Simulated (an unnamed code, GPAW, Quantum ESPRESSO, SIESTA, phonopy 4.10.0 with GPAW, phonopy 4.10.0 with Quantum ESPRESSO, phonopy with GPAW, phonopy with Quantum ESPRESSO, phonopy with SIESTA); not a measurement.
# BN (F-43m): modes at Γ in several programs

Wanted: relaxed cell and Γ modes of BN (F-43m), from more than one program.

Method: DFT LDA, scalar-relativistic, plane waves, JTH PAW pseudopotentials (first level), in Quantum ESPRESSO 7.5.

## (1) Starting point

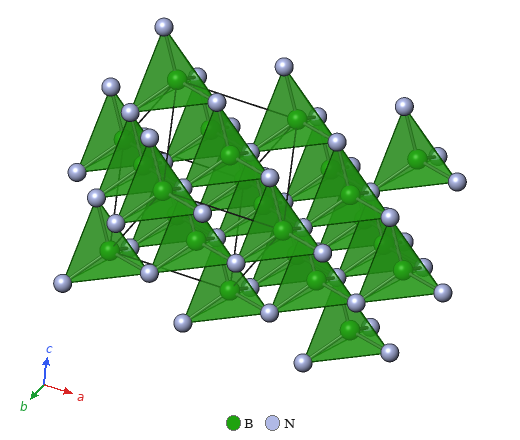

The starting structure, seen from a free direction (boron green, nitrogen light blue). 2×1×1 cells are drawn. This picture shows the conventional cell, with its axes. Some periodic images of atoms are drawn too.

## (2) A probe with smearing

A cheap run with smearing and empty bands tells whether the crystal has a gap, which sets the smearing width and the k meshes later on.

This step: DFT LDA, scalar-relativistic, plane waves, PAW; PAW set soft_1 (unnamed code).

Contents of input.yaml:

```yaml
crystal:
  lattice:
    - [-1.813001, 0.0, 1.813001]
    - [0.0, 1.813001, 1.813001]
    - [-1.813001, 1.813001, 0.0]
  atoms:
    - { symbol: B, position: [0.0, 0.0, 0.0] }
    - { symbol: "N", position: [0.75, 0.75, 0.75] }
kpoints:
  mp_grid: { grid: [8, 8, 8] }
hamiltonian:
  xc: lda
  pseudopotentials: { kind: paw, paw: { folder: soft_1 }, xc_functional: pbe }
scf:
  occupations: { method: gaussian, width: 0.1 }
output:
  forces: true
  stress: true
  eigenvalues: true
```

Started as:

```sh
$ dft run input.yaml --threads 2 --pin off --max-ram 5120MiB --backend cpu --events-out ev --progress --plain --runs-dir out
```

Numbers of over 12 decimals in the logs are rounded to 6 here.

Output:

```text
Engine: dft, aarch64-unknown-linux-gnu
Pseudopotentials: kind: paw
Pseudopotential: B, paw, valence charge 3, recommended cutoff 420 eV (normal), soft_1/B.paw
Pseudopotential: N, paw, valence charge 5, recommended cutoff 420 eV (normal), soft_1/N.paw
Functional definition: SPW92
  exchange = slater_x
  correlation = pw_c
Crystal: 2 atoms, lattice volume = 11.919 Å³
Basis set: ecut = 420 eV, 259 PW (Γ)
Bands: 8, of which v1, the nominal top of the filled ones, is band 4 counted from 1 (3 counted from 0)
Symmetry: 24 space group operations
Space group: F-43m (ITA 216), of the structure as read, at distance tolerance 2.3e-5 Å
k-points: 29 of 512 (time reversal used)
Non-local potential: B, projectors of the file, l = 0: 2, l = 1: 2, l = 2: 1
Non-local potential: N, projectors of the file, l = 0: 2, l = 1: 2, l = 2: 1
PAW form: soft (Blöchl's): semilocal exchange-correlation on the pseudo side does not see the compensation charge
[...]
E_ewald      = -357.297240
  E_core_change = 0.125878  (= ΣΔE_core)
  E_smearing   = -0.000000  (= −TS)
  E_closure    = 0.000000  (closes the sum)
  Σ components = -526.450236   (vs F -526.450236, Δ=0.00e0)
--- Forces (eV/Å), atoms counted from 1 ---
  atom   1  B      0.00000000     0.00000000     0.00000000
  atom   2  N      0.00000000    -0.00000000     0.00000000
  max |Σ_I F_I| component: 2.78e-16 eV/Å
--- Stress (GPa, compression-positive) ---
      -14.389861       0.000000       0.000000
        0.000000     -14.389861       0.000000
        0.000000       0.000000     -14.389861
  P = ⅓ Tr σ = -14.3899 GPa (-143.899 kbar)
--- Band table (eV; the first three rows and the last of 29) ---
  k-point 0: bands = ["-9.2056", "10.7664", "10.7664", "10.7664", "19.4145", "19.4145", "19.4145", "21.0316"]
  k-point 1: bands = ["-8.8276", "8.9172", "10.3878", "10.3878", "19.7987", "19.9784", "19.9784", "22.1711"]
  k-point 2: bands = ["-7.7289", "5.3509", "9.6434", "9.6434", "20.2968", "20.9175", "20.9175", "24.1143"]
  k-point 28: bands = ["-3.2755", "3.3014", "3.8128", "4.2713", "20.1669", "23.8719", "24.9625", "25.2809"]
[key lines of the parts left out:]
SCF converged after 7 iterations
Free energy (F): -526.450236 eV
Fermi energy:    12.938707 eV
```

Elapsed: 0.38 s, on 2 threads of Arm Neoverse V1, shared host; peak memory 0.23 GiB.

Numbers from this step:

| Item | Value |
| --- | --- |
| pressure | -14.39 GPa |
| gap on the k-mesh | 4.345 eV |
| volume per atom | 5.959 Å³ |

A gap of 4.3 eV opens on this mesh, so the crystal is taken as an insulator; the start stands at -14 GPa.

## (3) Relaxing the cell, Quantum ESPRESSO LDA

A level has its own equilibrium cell, which is sought here; levels that aren't relaxed below take the first one's cell. Plane waves with JTH PAW potentials: the basis doesn't move with the atoms and converges with the cutoff.

This step: DFT LDA, scalar-relativistic, plane waves, JTH PAW pseudopotentials (Quantum ESPRESSO 7.5).

Contents of relax.py:

```python
import os
import numpy as np
from ase.io import read, write
from ase.calculators.espresso import Espresso, EspressoProfile
from ase.constraints import FixSymmetry
from ase.optimize import BFGS
from ase.filters import FrechetCellFilter

def calculator(label):
    return Espresso(profile=EspressoProfile(command='mpirun -n 2 pw.x -nk 2', pseudo_dir=os.path.abspath('pseudo')), directory=label,
                    pseudopotentials={'B': 'B.upf', 'N': 'N.upf'}, kpts=(10, 10, 10),
                    input_data=dict(ecutwfc=68.0, ecutrho=340.0, occupations='smearing', smearing='gaussian', degauss=0.002, conv_thr=1e-10,
                                    mixing_beta=0.7, electron_maxstep=200, tprnfor=True, tstress=True))

atoms = read('POSCAR')
atoms.set_constraint(FixSymmetry(atoms, symprec=1e-3))
atoms.calc = calculator('relax')
opt = BFGS(FrechetCellFilter(atoms), trajectory='relax.traj')
if not opt.run(fmax=0.002, steps=80):
    raise RuntimeError('relaxation not converged')
print('cell', atoms.cell.cellpar().round(4), 'volume per atom', round(atoms.get_volume() / len(atoms), 4))
```

Contents of POSCAR:

```
B  N 
 1.0000000000000000
    -1.8130010000000001    0.0000000000000000    1.8130010000000001
     0.0000000000000000    1.8130010000000001    1.8130010000000001
    -1.8130010000000001    1.8130010000000001    0.0000000000000000
 B   N  
   1   1
Direct
 -0.0000000000000000  0.0000000000000000 -0.0000000000000000
  0.7499999999999999  0.7499999999999999  0.7500000000000001
```

Started as:

```sh
$ python relax.py
```

Output:

```text
[clock times left out]
Step          Energy          fmax
BFGS:    0     -525.445995        0.555495
BFGS:    1     -525.456932        0.392957
BFGS:    2     -525.467039        0.013785
BFGS:    3     -525.467099        0.000347
cell [ 2.5303  2.5303  2.5303 60.     60.     60.    ] volume per atom 5.7273
```

Relaxation path:

```tsv
step	energy less that of the first step (eV)	volume (Å³)
1	0.0000	11.92
2	-0.0109	11.78
3	-0.0210	11.44
4	-0.0211	11.45
```

```tsv
conventional cell, symmetrised	before	after	change
a (Å)	3.626	3.578	-1.3 %
b (Å)	3.626	3.578	-1.3 %
c (Å)	3.626	3.578	-1.3 %
volume (Å³/atom)	5.96	5.73	-3.9 %
```

The relaxed structure:

```
CELL_PARAMETERS angstrom
-1.78916 0.00000 1.78916
0.00000 1.78916 1.78916
-1.78916 1.78916 0.00000
ATOMIC_POSITIONS crystal
B 0.00000 0.00000 0.00000
N 0.75000 0.75000 0.75000
```

Worked out from the results:

* volume per atom: 5.727 Å³

The cutoff is raised for this step, since the stress converges more slowly than the forces and a low one would shrink the cell.

## (4) Displaced cells, Quantum ESPRESSO LDA (own cell)

At the zone centre all cells move alike, so single atoms of the unit cell are moved, by 0.02 Å along the few directions that symmetry leaves unlike.

Contents of forces.py:

```python
import os
import numpy as np
from ase.io import read, write
from ase.calculators.espresso import Espresso, EspressoProfile
from glob import glob

def calculator(label):
    return Espresso(profile=EspressoProfile(command='mpirun -n 2 pw.x -nk 2', pseudo_dir=os.path.abspath('pseudo')), directory=label,
                    pseudopotentials={'B': 'B.upf', 'N': 'N.upf'}, kpts=(10, 10, 10),
                    input_data=dict(ecutwfc=50.0, ecutrho=250.0, occupations='smearing', smearing='gaussian', degauss=0.002, conv_thr=1e-10,
                                    mixing_beta=0.7, electron_maxstep=200, tprnfor=True, tstress=False))

forces = []
for name in sorted(glob('POSCAR-*')):
    atoms = read(name, format='vasp')
    atoms.calc = calculator(name.replace('POSCAR', 'disp'))
    forces.append(atoms.get_forces())
    print(name, 'energy', round(atoms.get_potential_energy(), 6), 'eV  largest force', round(float(abs(forces[-1]).max()), 5), 'eV/A', flush=True)
np.save('forces.npy', np.array(forces))
```

Contents of POSCAR:

```
B  N 
 1.0000000000000000
    -1.7891633000000005    0.0000000000000000    1.7891633000000002
     0.0000000000000000    1.7891633000000009    1.7891633000000005
    -1.7891633000000005    1.7891633000000009    0.0000000000000000
 B   N  
   1   1
Direct
 -0.0000000000000000  0.0000000000000000 -0.0000000000000000
  0.7500000000000001  0.7499999999999999  0.7500000000000000
```

Contents of displace.py:

```python
import phonopy
from phonopy.interface.calculator import read_crystal_structure, write_supercells_with_displacements

cell, info = read_crystal_structure('POSCAR', interface_mode='vasp')
ph = phonopy.Phonopy(cell, supercell_matrix=[1, 1, 1], primitive_matrix='P')
ph.generate_displacements(distance=0.02)
write_supercells_with_displacements('vasp', ph.supercell, ph.supercells_with_displacements)
ph.save('phonopy_disp.yaml')
print(len(ph.supercells_with_displacements), 'displaced supercells of', len(ph.supercell), 'atoms')
```

Started as:

```sh
$ python displace.py
$ python forces.py
```

Output:

```text
POSCAR-001 energy -525.454962 eV  largest force 0.36388 eV/A
POSCAR-002 energy -525.454962 eV  largest force 0.36388 eV/A
```

The largest force component is 0.36 eV/Å. The forces are taken at 50 Ry, well under the cutoff of the relaxation, so they carry a larger basis error.

## (5) From forces to phonons, Quantum ESPRESSO LDA (own cell)

Forces over shifts give the constants, symmetry fills in the rest, and the drift of the forces is removed so that the acoustic modes vanish at Γ.

Contents of phonons.py:

```python
import numpy as np
import phonopy

ph = phonopy.load('phonopy_disp.yaml', produce_fc=False, is_nac=False)
f = np.load('forces.npy')
ph.forces = f - f.mean(axis=1, keepdims=True)
ph.produce_force_constants()
ph.symmetrize_force_constants()
ph.run_qpoints([[0, 0, 0]])
print('THz', np.round(ph.qpoints.frequencies[0], 3))
ph.set_irreps([0, 0, 0], degeneracy_tolerance=0.05)
ph.show_irreps()
```

Started as:

```sh
$ python phonons.py
```

Output:

```text
THz [-0.    -0.     0.    32.103 32.103 32.103]

-------------------------------
  Irreducible representations
-------------------------------
q-point: [0. 0. 0.]
Point group: -43m
Point group at q-point: -43m

Original rotation matrices:

     1         2         3         4         5         6
 --------  --------  --------  --------  --------  --------
  1  0  0  -1 -1 -1   0  1  0   0  0  1   0  0  1   1  0  0
  0  1  0   0  0  1   1  0  0  -1 -1 -1  -1 -1 -1   0  1  0
  0  0  1   1  0  0  -1 -1 -1   0  1  0   1  0  0  -1 -1 -1

     7         8         9        10        11        12
 --------  --------  --------  --------  --------  --------
 -1 -1 -1   0  1  0   0  0  1   1  0  0  -1 -1 -1   0  1  0
  0  0  1   1  0  0   0  1  0   0  0  1   1  0  0  -1 -1 -1
  0  1  0   0  0  1  -1 -1 -1   0  1  0   0  0  1   1  0  0

    13        14        15        16        17        18
 --------  --------  --------  --------  --------  --------
  1  0  0  -1 -1 -1   0  1  0   0  0  1  -1 -1 -1   0  1  0
 -1 -1 -1   0  1  0   0  0  1   1  0  0   0  1  0   0  0  1
  0  1  0   0  0  1   1  0  0  -1 -1 -1   1  0  0  -1 -1 -1

    19        20        21        22        23        24
 --------  --------  --------  --------  --------  --------
  0  0  1   1  0  0   0  1  0   0  0  1   1  0  0  -1 -1 -1
  1  0  0  -1 -1 -1  -1 -1 -1   0  1  0   0  0  1   1  0  0
  0  1  0   0  0  1   0  0  1   1  0  0  -1 -1 -1   0  1  0

Transformation matrix:

-0.500  0.000 -0.500
 0.000  0.500  0.500
 0.500  0.500  0.000

Rotation matrices after transformation matrix:

     E        S4        C2        S4        C2        sgd
 --------  --------  --------  --------  --------  --------
  1  0  0   0  1  0  -1  0  0   0 -1  0   1  0  0   0  1  0
  0  1  0  -1  0  0   0 -1  0   1  0  0   0 -1  0   1  0  0
  0  0  1   0  0 -1   0  0  1   0  0 -1   0  0 -1   0  0  1

    C2        sgd       C3        sgd       C3        S4
 --------  --------  --------  --------  --------  --------
 -1  0  0   0 -1  0   0  0  1   0  0 -1   0  0  1   0  0 -1
  0  1  0  -1  0  0   1  0  0   0  1  0  -1  0  0   0 -1  0
  0  0 -1   0  0  1   0  1  0  -1  0  0   0 -1  0   1  0  0

    C3        sgd       C3        S4        C3        S4
 --------  --------  --------  --------  --------  --------
  0  0 -1   0  0  1   0  0 -1   0  0  1   0  1  0  -1  0  0
  1  0  0   0  1  0  -1  0  0   0 -1  0   0  0  1   0  0 -1
  0 -1  0   1  0  0   0  1  0  -1  0  0   1  0  0   0  1  0

    C3        sgd       C3        sgd       C3        S4
 --------  --------  --------  --------  --------  --------
  0 -1  0   1  0  0   0 -1  0   1  0  0   0  1  0  -1  0  0
  0  0  1   0  0 -1   0  0 -1   0  0  1   0  0 -1   0  0  1
 -1  0  0   0 -1  0   1  0  0   0  1  0  -1  0  0   0 -1  0

Character table:

  1 (  -0.000): T2
    ( 3,   0.0) ( 1, 180.0) ( 1, 180.0) ( 1, 180.0) ( 1, 180.0) ( 1,   0.0)
    ( 1, 180.0) ( 1,   0.0) ( 0,   0.0) ( 1,   0.0) ( 0,   0.0) ( 1, 180.0)
    ( 0,   0.0) ( 1,   0.0) ( 0,   0.0) ( 1, 180.0) ( 0,   0.0) ( 1, 180.0)
    ( 0,   0.0) ( 1,   0.0) ( 0,   0.0) ( 1,   0.0) ( 0,   0.0) ( 1, 180.0)

  4 (  32.103): T2
    ( 3,   0.0) ( 1, 180.0) ( 1, 180.0) ( 1, 180.0) ( 1, 180.0) ( 1,   0.0)
    ( 1, 180.0) ( 1,   0.0) ( 0,   0.0) ( 1,   0.0) ( 0,   0.0) ( 1, 180.0)
    ( 0,   0.0) ( 1,   0.0) ( 0,   0.0) ( 1, 180.0) ( 0,   0.0) ( 1, 180.0)
    ( 0,   0.0) ( 1,   0.0) ( 0,   0.0) ( 1,   0.0) ( 0,   0.0) ( 1, 180.0)
```

Worked out from the results:

* highest optical zone-centre mode (no LO-TO term): 1071 cm⁻¹
* lowest optical zone-centre mode: 1071 cm⁻¹

No LO-TO term; unit eigenvectors of the mass-weighted matrix. Modes at Γ, with each element's share of the kinetic energy:

```tsv
mode	frequency (cm⁻¹)	symmetry	B %	N %
1	0.0	T2	44	56
2	0.0	T2	44	56
3	0.0	T2	44	56
4	1070.8	T2	56	44
5	1070.8	T2	56	44
6	1070.8	T2	56	44
```

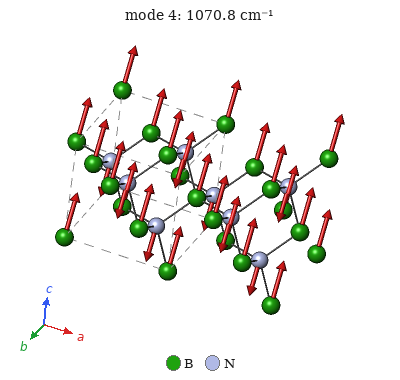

Displacement patterns of mode 4 at Γ; arrows are exaggerated. Bonds to atoms that aren't drawn are left out. 2×1×1 conventional cells are drawn. Some periodic images of atoms are drawn too.

The lowest optical mode at Γ lies at 1071 cm⁻¹.

## (6) Forces on displaced atoms, GPAW LDA

Plane waves don't move with the atoms and converge with the cutoff; the PAW setups add fixed atomic parts.

This step: DFT LDA, scalar-relativistic, plane waves, GPAW PAW setups (GPAW 26.7.0).

Contents of forces.py:

```python
import os
import numpy as np
from ase.io import read, write
from gpaw import GPAW, PW, FermiDirac
from glob import glob
from ase.parallel import parprint, world

def calculator(label):
    return GPAW(mode=PW(650), xc='LDA', kpts={'size': (10, 10, 10), 'gamma': True}, occupations=FermiDirac(0.01),
                convergence={'forces': 1e-4, 'density': 1e-7}, maxiter=200, txt=label + '.txt')

forces = []
for name in sorted(glob('POSCAR-*')):
    atoms = read(name, format='vasp')
    atoms.calc = calculator(name.replace('POSCAR', 'disp'))
    forces.append(atoms.get_forces())
    parprint(name, 'energy', round(atoms.get_potential_energy(), 6), 'eV  largest force', round(float(abs(forces[-1]).max()), 5), 'eV/A', flush=True)
if world.rank == 0:
    np.save('forces.npy', np.array(forces))
```

POSCAR is that of step 4.

displace.py is that of step 4.

Started as:

```sh
$ python displace.py
$ mpirun -n 2 gpaw python forces.py
```

Output:

```text
POSCAR-001 energy -19.392204 eV  largest force 0.36358 eV/A
POSCAR-002 energy -19.392202 eV  largest force 0.36362 eV/A
```

Numbers from this step:

- net force left over, by displaced cell: 3.00e-5, 4.00e-5 eV/Å

The largest force component is 0.36 eV/Å.

## (7) Force constants by phonopy, GPAW LDA

phonons.py is that of step 5.

Started as:

```sh
$ python phonons.py
```

Output:

```text
THz [-0.   -0.    0.   32.09 32.09 32.09]

-------------------------------
  Irreducible representations
-------------------------------
q-point: [0. 0. 0.]
Point group: -43m
Point group at q-point: -43m

Original rotation matrices:

     1         2         3         4         5         6
 --------  --------  --------  --------  --------  --------
  1  0  0  -1 -1 -1   0  1  0   0  0  1   0  0  1   1  0  0
  0  1  0   0  0  1   1  0  0  -1 -1 -1  -1 -1 -1   0  1  0
  0  0  1   1  0  0  -1 -1 -1   0  1  0   1  0  0  -1 -1 -1

     7         8         9        10        11        12
 --------  --------  --------  --------  --------  --------
 -1 -1 -1   0  1  0   0  0  1   1  0  0  -1 -1 -1   0  1  0
  0  0  1   1  0  0   0  1  0   0  0  1   1  0  0  -1 -1 -1
  0  1  0   0  0  1  -1 -1 -1   0  1  0   0  0  1   1  0  0

    13        14        15        16        17        18
 --------  --------  --------  --------  --------  --------
  1  0  0  -1 -1 -1   0  1  0   0  0  1  -1 -1 -1   0  1  0
 -1 -1 -1   0  1  0   0  0  1   1  0  0   0  1  0   0  0  1
  0  1  0   0  0  1   1  0  0  -1 -1 -1   1  0  0  -1 -1 -1

    19        20        21        22        23        24
 --------  --------  --------  --------  --------  --------
  0  0  1   1  0  0   0  1  0   0  0  1   1  0  0  -1 -1 -1
  1  0  0  -1 -1 -1  -1 -1 -1   0  1  0   0  0  1   1  0  0
  0  1  0   0  0  1   0  0  1   1  0  0  -1 -1 -1   0  1  0

Transformation matrix:

-0.500  0.000 -0.500
 0.000  0.500  0.500
 0.500  0.500  0.000

Rotation matrices after transformation matrix:

     E        S4        C2        S4        C2        sgd
 --------  --------  --------  --------  --------  --------
  1  0  0   0  1  0  -1  0  0   0 -1  0   1  0  0   0  1  0
  0  1  0  -1  0  0   0 -1  0   1  0  0   0 -1  0   1  0  0
  0  0  1   0  0 -1   0  0  1   0  0 -1   0  0 -1   0  0  1

    C2        sgd       C3        sgd       C3        S4
 --------  --------  --------  --------  --------  --------
 -1  0  0   0 -1  0   0  0  1   0  0 -1   0  0  1   0  0 -1
  0  1  0  -1  0  0   1  0  0   0  1  0  -1  0  0   0 -1  0
  0  0 -1   0  0  1   0  1  0  -1  0  0   0 -1  0   1  0  0

    C3        sgd       C3        S4        C3        S4
 --------  --------  --------  --------  --------  --------
  0  0 -1   0  0  1   0  0 -1   0  0  1   0  1  0  -1  0  0
  1  0  0   0  1  0  -1  0  0   0 -1  0   0  0  1   0  0 -1
  0 -1  0   1  0  0   0  1  0  -1  0  0   1  0  0   0  1  0

    C3        sgd       C3        sgd       C3        S4
 --------  --------  --------  --------  --------  --------
  0 -1  0   1  0  0   0 -1  0   1  0  0   0  1  0  -1  0  0
  0  0  1   0  0 -1   0  0 -1   0  0  1   0  0 -1   0  0  1
 -1  0  0   0 -1  0   1  0  0   0  1  0  -1  0  0   0 -1  0

Character table:

  1 (  -0.000): T2
    ( 3,   0.0) ( 1, 180.0) ( 1, 180.0) ( 1, 180.0) ( 1, 180.0) ( 1,   0.0)
    ( 1, 180.0) ( 1,   0.0) ( 0,   0.0) ( 1,   0.0) ( 0,   0.0) ( 1, 180.0)
    ( 0,   0.0) ( 1,   0.0) ( 0,   0.0) ( 1, 180.0) ( 0,   0.0) ( 1, 180.0)
    ( 0,   0.0) ( 1,   0.0) ( 0,   0.0) ( 1,   0.0) ( 0,   0.0) ( 1, 180.0)

  4 (  32.090): T2
    ( 3,   0.0) ( 1, 180.0) ( 1, 180.0) ( 1, 180.0) ( 1, 180.0) ( 1,   0.0)
    ( 1, 180.0) ( 1,   0.0) ( 0,   0.0) ( 1,   0.0) ( 0,   0.0) ( 1, 180.0)
    ( 0,   0.0) ( 1,   0.0) ( 0,   0.0) ( 1, 180.0) ( 0,   0.0) ( 1, 180.0)
    ( 0,   0.0) ( 1,   0.0) ( 0,   0.0) ( 1,   0.0) ( 0,   0.0) ( 1, 180.0)
```

Worked out from the results:

| Property | Result |
| --- | --- |
| highest optical zone-centre mode (no LO-TO term) | 1070 cm⁻¹ |
| lowest optical zone-centre mode | 1070 cm⁻¹ |

No LO-TO term; unit eigenvectors of the mass-weighted matrix. Modes at Γ, with each element's share of the kinetic energy:

```tsv
mode	frequency (cm⁻¹)	symmetry	B %	N %
1	0.0	T2	44	56
2	0.0	T2	44	56
3	0.0	T2	44	56
4	1070.4	T2	56	44
5	1070.4	T2	56	44
6	1070.4	T2	56	44
```

The highest optical mode goes from 1070.8 cm⁻¹ in the first level to 1070.4 cm⁻¹ in the same cell.

## (8) Side by side: Quantum ESPRESSO LDA JTH PAW 50 (own cell) and GPAW LDA 650

Modes are matched by rank at each shared wavevector, so modes of unlike symmetry can be paired where their order differs.

Numbers from this step:

| Property | Result |
| --- | --- |
| root-mean-square difference | 0.43 cm⁻¹ |
| largest difference | 0.43 cm⁻¹ |

Mode numbers are those of the first run; the acoustic modes at Γ are left out. Frequencies side by side, by row:

```tsv
q (reciprocal lattice)	mode	Quantum ESPRESSO LDA JTH PAW 50 (own cell) (cm⁻¹)	GPAW LDA 650 (cm⁻¹)
0 0 0	4	1071	1070
0 0 0	5	1071	1070
0 0 0	6	1071	1070
```

The largest difference on the solved modes is 0.43 cm⁻¹, 0.040 % of the first level's highest frequency.

(Part 1 of 2 ends here.)

[Host names and launcher messages were left out of these logs when they were recorded.]

[Logs are printed without paths, hosts, clocks, repeated set-up lines and the standing remarks that a program may print on its own settings, such as how far it seeks lower states.]

[Hosts, paths, dates, database ids (printed as entryN), source tags and the programs' standing remarks are cut or masked in the printed files.]
